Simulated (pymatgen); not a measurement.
# LiAl₃ seen with X-rays and with neutrons

LiAl₃ (space group I4/mmm, No. 139), with a = 4.003 Å and c = 7.970 Å (computed by DFT). Both patterns were computed from this one structure by kinematic theory, for Cu Kα₁ radiation (1.5406 Å) and neutrons of 1.225 Å (nuclear scattering alone). The axis d doesn’t depend on the wavelength, so lines of the same planes stand at the same place.

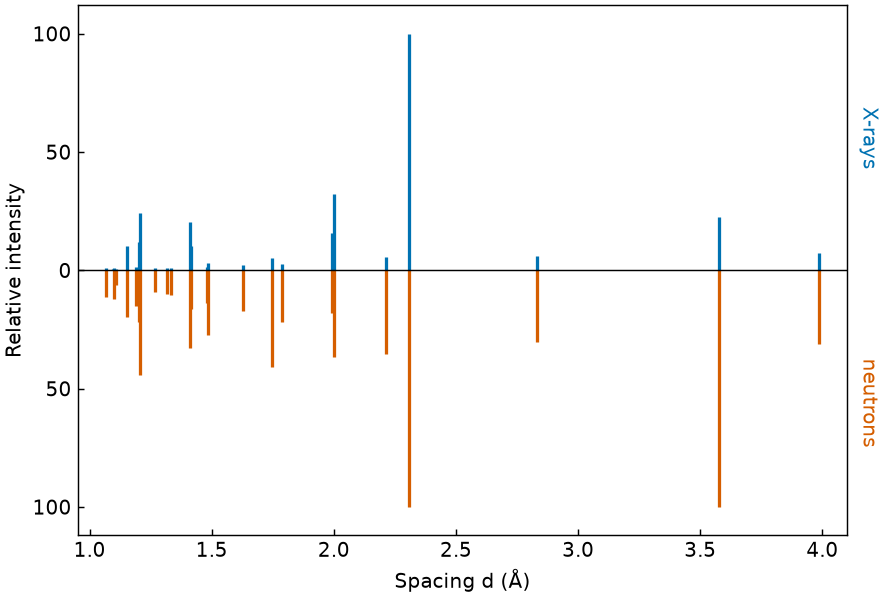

(112), at d = 2.308 Å, is the strongest line with both in the range shown. (101) goes from 23 % with X-rays to 100 % with neutrons. X-rays scatter from electrons, so Al with 13 of them outweighs Li with 3, and the atoms' scattering falls off towards small d. Neutrons scatter from nuclei, without such a fall-off, and with scattering lengths that have nothing to do with the number of electrons: 3.4 fm for Al and −1.9 fm for Li. The negative sign of Li means a phase opposite to that of the other nuclei. The X-ray pattern was computed with the atoms at rest, the neutron pattern with B factors of 1.4 to 2.0 Å². Both patterns are scaled to their strongest line in the range shown, and some weak lines are left out. Whether LiAl₃ takes this structure at room conditions isn't tested here.

Run times and hardware (pymatgen, LiAl3), all on 1 thread of Arm Neoverse V2, shared host:

| run | wall time |
| --- | --- |
| X-ray powder pattern | 1.2 s |
| neutron powder pattern | 1.2 s |
